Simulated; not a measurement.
# Sr2NbO2: the cost of one run

Method: DFT PBE, scalar-relativistic, plane waves, PAW.

1 further run of the same task is left out (set aside as unsound or not needed).

## Step 1: The structure to begin with

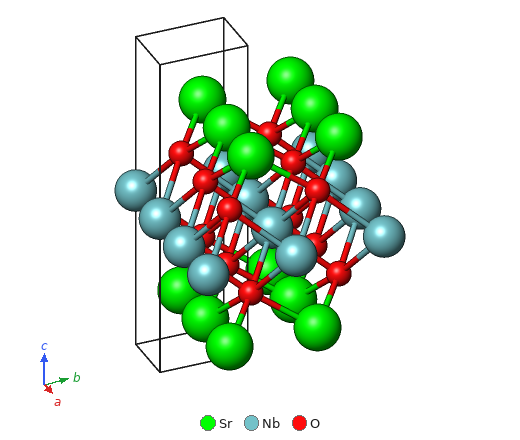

The starting structure, seen slightly off an axis (strontium green, niobium teal, oxygen red). 3×2×1 cells are drawn. Atoms on the faces are drawn again on the opposite ones.

Structure file:

```cif
data_structure
_symmetry_space_group_name_H-M 'P 1'
_symmetry_Int_Tables_number 1
_cell_length_a 3.5874
_cell_length_b 3.5874
_cell_length_c 9.6386
_cell_angle_alpha 90.000
_cell_angle_beta 90.000
_cell_angle_gamma 120.000
_cell_volume 107.42
loop_
_atom_site_label
_atom_site_type_symbol
_atom_site_fract_x
_atom_site_fract_y
_atom_site_fract_z
_atom_site_occupancy
Sr1 Sr 0.66667 0.33333 0.21548 1
Sr2 Sr 0.33333 0.66667 0.78452 1
Nb1 Nb 0.00000 0.00000 0.50000 1
O1 O 0.66667 0.33333 0.66074 1
O2 O 0.33333 0.66667 0.33926 1
```

Recipe of the guess: species swapped into a database cell of Ba2SrN2 (P-3m1, No. 164), with Sr on the Ba sites, Nb on the Sr sites and O on the N sites. Its size is a rough estimate.

## Step 2: A first look at the guess

input.yaml

```yaml
crystal:
  lattice:
    - [3.58739786, 0.0, 0.0]
    - [-1.79369893, 3.10677768, 0.0]
    - [0.0, 0.0, 9.63861943]
  atoms:
    - { symbol: Sr, position: [0.66666667, 0.33333333, 0.215478] }
    - { symbol: Sr, position: [0.33333333, 0.66666667, 0.784522] }
    - { symbol: Nb, position: [0.0, 0.0, 0.5] }
    - { symbol: O, position: [0.66666667, 0.33333333, 0.66074401] }
    - { symbol: O, position: [0.33333333, 0.66666667, 0.33925599] }
basis:
  ecutwfc: 420
kpoints:
  mp_grid: { grid: [6, 6, 2] }
hamiltonian:
  xc: pbe
scf:
  occupations: { method: gaussian, width: 0.1 }
  lower_state_search: "off"
output:
  forces: true
  stress: true
  eigenvalues: true
```

The run is started by

```sh
> dft run input.yaml --threads 1 --pin off --max-ram 2560MiB --backend cpu --events-out ev --progress --plain --runs-dir out
```

Q: Estimate wall time and peak memory on 1 thread of Intel Xeon Platinum 8259CL at 2.50GHz (Skylake/Cascade Lake), shared host.

About 3 s, with a peak of 0.39 GiB.
